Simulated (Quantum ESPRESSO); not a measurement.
**The states of the two spins in KCrO2**

Aim: the densities of states of KCrO2 in the lowest state of several starts.

Calculated with Quantum ESPRESSO 7.5; PBEsol; plane waves with GBRV 1.5 PBE potentials, no spin-orbit coupling.

## 1. Set-up

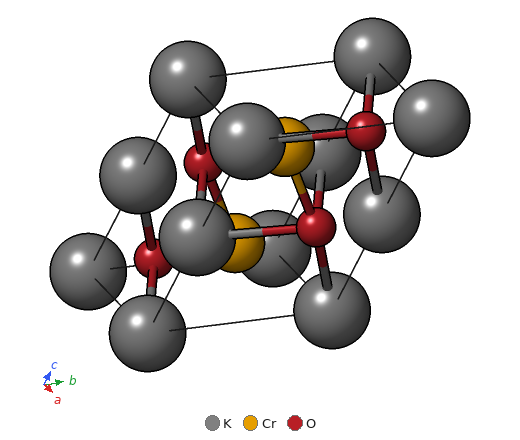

The starting structure, seen slightly off an axis (potassium grey, chromium orange, oxygen red). Bonds to atoms that aren't drawn are left out. Some periodic images of atoms are drawn too.

The cell comes from the Crystallography Open Database.

## 2. Ground-state run

This state came out lowest in a comparison of starts that is told elsewhere.

pw.in

```
&CONTROL
  calculation = 'scf'
  prefix = 'pwscf'
  outdir = './tmp'
  pseudo_dir = './pseudo'
  disk_io = 'low'
  tprnfor = .true.
  tstress = .true.
/
&SYSTEM
  ibrav = 0
  celldm(1) = 8
  nat = 8
  ntyp = 4
  ecutwfc = 40
  ecutrho = 280
  nbnd = 51
  input_dft = 'pbesol'
  occupations = 'smearing'
  smearing = 'fd'
  degauss = 0.00999582
  nspin = 2
  starting_magnetization(1) = 0
  starting_magnetization(2) = 0.2143
  starting_magnetization(3) = -0.2143
  starting_magnetization(4) = 0
/
&ELECTRONS
  conv_thr = 1.6d-08
  electron_maxstep = 150
  mixing_beta = 0.3
/
ATOMIC_SPECIES
K      39.0983 k_pbe_v1.4.uspp.F.UPF
Cr1    51.9961 cr_pbe_v1.5.uspp.F.UPF
Cr2    51.9961 cr_pbe_v1.5.uspp.F.UPF
O      15.9990 o_pbe_v1.2.uspp.F.UPF
CELL_PARAMETERS alat
   0.3595499221808    0.2075862443605    1.4088065736341
  -0.3595499221808    0.2075862443605    1.4088065736341
   0.0000000000000   -0.8303449774419    2.8176131472682
ATOMIC_POSITIONS crystal
K       0.0000000000    0.0000000000    0.0000000000
K       0.0000000000    0.0000000000    0.5000000000
Cr1     0.5000000000    0.5000000000    0.2500000000
Cr2     0.5000000000    0.5000000000    0.7500000000
O       0.2241000000    0.2241000000    0.1120500000
O       0.2241000000    0.2241000000    0.6120500000
O       0.7759000000    0.7759000000    0.3879500000
O       0.7759000000    0.7759000000    0.8879500000
K_POINTS automatic
8 8 4 0 0 0
```

Command:

```
$ OMP_NUM_THREADS=1 mpirun -n 4 pw.x -nk 4 -in pw.in > pw.out
```

Log:

```text
Program PWSCF v.7.5 starts

     IMPORTANT: XC functional enforced from input :
     Exchange-correlation= PBESOL
                           (   1   4  10   8   0   0   0)
     Any further DFT definition will be discarded
     Please, verify this is what you really want

     Message from routine setup:
     using ibrav=0 with symmetry is DISCOURAGED, use correct ibrav instead

     K-points division:     npool     =       4
     Subspace diagonalization in iterative solution of the eigenvalue problem:

     bravais-lattice index     =            0
     lattice parameter (alat)  =       8.0000  a.u.
     unit-cell volume          =     646.0414 (a.u.)^3
     number of atoms/cell      =            8
     number of atomic types    =            4
     number of electrons       =        70.00
     number of Kohn-Sham states=           51
     kinetic-energy cutoff     =      40.0000  Ry
     charge density cutoff     =     280.0000  Ry
     scf convergence threshold =      1.6E-08
     mixing beta               =       0.3000
     number of iterations used =            8  plain     mixing
     Exchange-correlation= PBESOL
                           (   1   4  10   8   0   0   0)

     celldm(1)=   8.000000  celldm(2)=   0.000000  celldm(3)=   0.000000
     celldm(4)=   0.000000  celldm(5)=   0.000000  celldm(6)=   0.000000

     crystal axes: (cart. coord. in units of alat)
               a(1) = (   0.359550   0.207586   1.408807 )
               a(2) = (  -0.359550   0.207586   1.408807 )
               a(3) = (   0.000000  -0.830345   2.817613 )

     reciprocal axes: (cart. coord. in units 2 pi/alat)
               b(1) = (  1.390627  0.802879  0.236607 )
               b(2) = ( -1.390627  0.802879  0.236607 )
               b(3) = (  0.000000 -0.802879  0.118303 )

     PseudoPot. # 1 for K  read from file:
     k_pbe_v1.4.uspp.F.UPF
     Pseudo is Ultrasoft + core correction, Zval =  9.0

     PseudoPot. # 2 for Cr read from file:
     cr_pbe_v1.5.uspp.F.UPF
     Pseudo is Ultrasoft + core correction, Zval = 14.0

     PseudoPot. # 3 for Cr read from file:
     cr_pbe_v1.5.uspp.F.UPF
     Pseudo is Ultrasoft + core correction, Zval = 14.0

     PseudoPot. # 4 for O  read from file:
     o_pbe_v1.2.uspp.F.UPF
     Pseudo is Ultrasoft + core correction, Zval =  6.0

     atomic species   valence    mass     pseudopotential
     K                 9.00    39.09830     K ( 1.00)
     Cr1              14.00    51.99610     Cr( 1.00)
     Cr2              14.00    51.99610     Cr( 1.00)
     O                 6.00    15.99900     O ( 1.00)

     Starting magnetic structure
     atomic species   magnetization
     K               0.000
     Cr1             0.214
     Cr2            -0.214
     O               0.000

      4 Sym. Ops., with inversion, found ( 2 have fractional translation)

   Cartesian axes

     site n.     atom                  positions (alat units)
         1        K      tau(   1) = (   0.0000000   0.0000000   0.0000000  )
         2        K      tau(   2) = (   0.0000000  -0.4151725   1.4088066  )
         3        Cr1    tau(   3) = (   0.0000000   0.0000000   2.1132099  )
         4        Cr2    tau(   4) = (   0.0000000  -0.4151725   3.5220164  )
         5        O      tau(   5) = (  -0.0000000   0.0000000   0.9471407  )
         6        O      tau(   6) = (  -0.0000000  -0.4151725   2.3559472  )
         7        O      tau(   7) = (  -0.0000000   0.0000000   3.2792791  )
         8        O      tau(   8) = (  -0.0000000  -0.4151725   4.6880856  )

     number of k points=    78  Fermi-Dirac smearing, width (Ry)=  0.0100
                       cart. coord. in units 2pi/alat
        k(    1) = (   0.0000000   0.0000000   0.0000000), wk =   0.0039062
        k(    2) = (   0.0000000  -0.2007198   0.0295759), wk =   0.0078125
        k(    3) = (   0.0000000   0.4014396  -0.0591517), wk =   0.0039062
        k(    4) = (  -0.1738284   0.1003599   0.0295759), wk =   0.0156250
        k(    5) = (  -0.1738284  -0.1003599   0.0591517), wk =   0.0156250
        [... 73 further k-points ...]

     Dense  grid:    51179 G-vectors     FFT dimensions: (  64,  64, 128)

     Smooth grid:    22067 G-vectors     FFT dimensions: (  48,  48,  96)

     Check: negative core charge=   -0.000005
     Generating pointlists ...
     new r_m :   0.2561 (alat units)  2.0489 (a.u.) for type    1
     new r_m :   0.1984 (alat units)  1.5871 (a.u.) for type    2
     new r_m :   0.1984 (alat units)  1.5871 (a.u.) for type    3
     new r_m :   0.1984 (alat units)  1.5871 (a.u.) for type    4

     Initial potential from superposition of free atoms

     starting charge      66.9931, renormalised to      70.0000

     negative rho (up, down):  1.409E-03 1.409E-03
     Starting wfcs are   52 randomized atomic wfcs

     Self-consistent Calculation

     iteration #  1     ecut=    40.00 Ry     beta= 0.30
     Davidson diagonalization with overlap
     ethr =  1.00E-02,  avg # of iterations =  8.2

     negative rho (up, down):  1.749E-03 1.749E-03

     total energy              =    -592.98649438 Ry
     estimated scf accuracy    <       2.73390490 Ry

     total magnetization       =    -0.00 Bohr mag/cell
     absolute magnetization    =     5.28 Bohr mag/cell

     iteration #  2     ecut=    40.00 Ry     beta= 0.30
     Davidson diagonalization with overlap
     ethr =  3.91E-03,  avg # of iterations =  2.1

     negative rho (up, down):  1.570E-03 1.570E-03

     total energy              =    -593.42235479 Ry
     estimated scf accuracy    <       0.64925448 Ry

     total magnetization       =    -0.00 Bohr mag/cell
     absolute magnetization    =     5.99 Bohr mag/cell

     [... further iterations left out ...]

     iteration # 11     ecut=    40.00 Ry     beta= 0.30
     Davidson diagonalization with overlap
     ethr =  1.32E-09,  avg # of iterations =  2.0

     negative rho (up, down):  3.842E-03 3.842E-03

     total energy              =    -593.52537278 Ry
     estimated scf accuracy    <       0.00000003 Ry

     total magnetization       =    -0.00 Bohr mag/cell
     absolute magnetization    =     6.04 Bohr mag/cell

     iteration # 12     ecut=    40.00 Ry     beta= 0.30
     Davidson diagonalization with overlap
     ethr =  3.74E-11,  avg # of iterations =  4.0

     negative rho (up, down):  3.841E-03 3.841E-03

     Magnetic moment per site  (integrated on atomic sphere of radius R)
     atom   1 (R=0.256)  charge=  7.4494  magn= -0.0000
     atom   2 (R=0.256)  charge=  7.4494  magn= -0.0000
     atom   3 (R=0.198)  charge= 11.0293  magn=  2.3652
     atom   4 (R=0.198)  charge= 11.0292  magn= -2.3652
     atom   5 (R=0.198)  charge=  5.5520  magn=  0.0024
     atom   6 (R=0.198)  charge=  5.5520  magn= -0.0024
     atom   7 (R=0.198)  charge=  5.5520  magn=  0.0024
     atom   8 (R=0.198)  charge=  5.5520  magn= -0.0024

     End of self-consistent calculation

     Number of k-points >= 100: set verbosity='high' to print the bands.

     the Fermi energy is    11.9415 ev

!    total energy              =    -593.52537311 Ry
     estimated scf accuracy    <       0.00000001 Ry
     smearing contrib. (-TS)   =      -0.00037097 Ry
     internal energy E=F+TS    =    -593.52500215 Ry

     The total energy is F=E-TS. E is the sum of the following terms:
     one-electron contribution =    -285.56035057 Ry
     hartree contribution      =     178.47142253 Ry
     xc contribution           =     -91.47929364 Ry
     ewald contribution        =    -394.95678046 Ry

     total magnetization       =     0.00 Bohr mag/cell
     absolute magnetization    =     6.04 Bohr mag/cell

     convergence has been achieved in  12 iterations

     negative rho (up, down):  3.841E-03 3.841E-03

     Forces acting on atoms (cartesian axes, Ry/au):

     atom    1 type  1   force =    -0.00000000   -0.00000563    0.00000426
     atom    2 type  1   force =     0.00000000    0.00000563   -0.00000426
     atom    3 type  2   force =     0.00000000    0.00000000    0.00000000
     atom    4 type  3   force =     0.00000000    0.00000000    0.00000000
     atom    5 type  4   force =     0.00000000   -0.00329941   -0.00749619
     atom    6 type  4   force =    -0.00000000   -0.00330121   -0.00749758
     atom    7 type  4   force =    -0.00000000    0.00329941    0.00749619
     atom    8 type  4   force =    -0.00000000    0.00330121    0.00749758

     Total force =     0.016382     Total SCF correction =     0.000044

     Computing stress (Cartesian axis) and pressure

     negative rho (up, down):  3.841E-03 3.841E-03
          total   stress  (Ry/bohr**3)                   (kbar)     P=      -37.86
  -0.00015842   0.00000000   0.00000000          -23.30        0.00        0.00
   0.00000000  -0.00030234  -0.00003693            0.00      -44.48       -5.43
   0.00000000  -0.00003693  -0.00031140            0.00       -5.43      -45.81

=------------------------------------------------------------------------------=
   JOB DONE.
=------------------------------------------------------------------------------=
```

It took 5.3 min on 4 MPI ranks of Arm Neoverse V2, shared host; peak memory 1.3 GiB.

Spin moment in the atom's sphere by atom:

```csv
atom,spin moment in the atom's sphere (μB)
K1,0.00
K2,0.00
Cr3,2.37
Cr4,-2.37
O5,0.00
O6,0.00
O7,0.00
O8,0.00
```

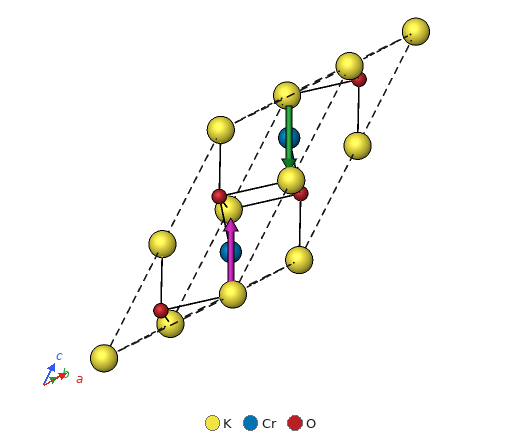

Spin moment in the atom's sphere as arrows, the longest 2.37 μB. Up and down stand for the sign. Arrows give size and sign along the axis of quantisation, drawn up and down the page. The two directions have two colours. Bonds to atoms that aren't drawn are left out. Some periodic images of atoms are drawn too.

Read from the output:

```yaml
smearing_term_ts: 0.005047 eV
pressure: -3.786 GPa
magnetization: 0 μB
absolute_magnetization: 6.039 μB
final_state: antiferromagnetic
```

(Continued in part 2 of 2.)

[Logs and program files are shortened in this print: banners, set-up blocks, solver, clock and traceback lines can be left out without a mark of their own.]

[Logs are printed without paths, hosts, clocks, repeated set-up lines and the standing remarks that a program may print on its own settings, such as how far it seeks lower states.]

[Hosts, paths, dates, database ids (printed as entryN), source tags and the programs' standing remarks are cut or masked in the printed files.]

[Where a cell is said to come from a database of computed structures, the database is the Materials Project.]
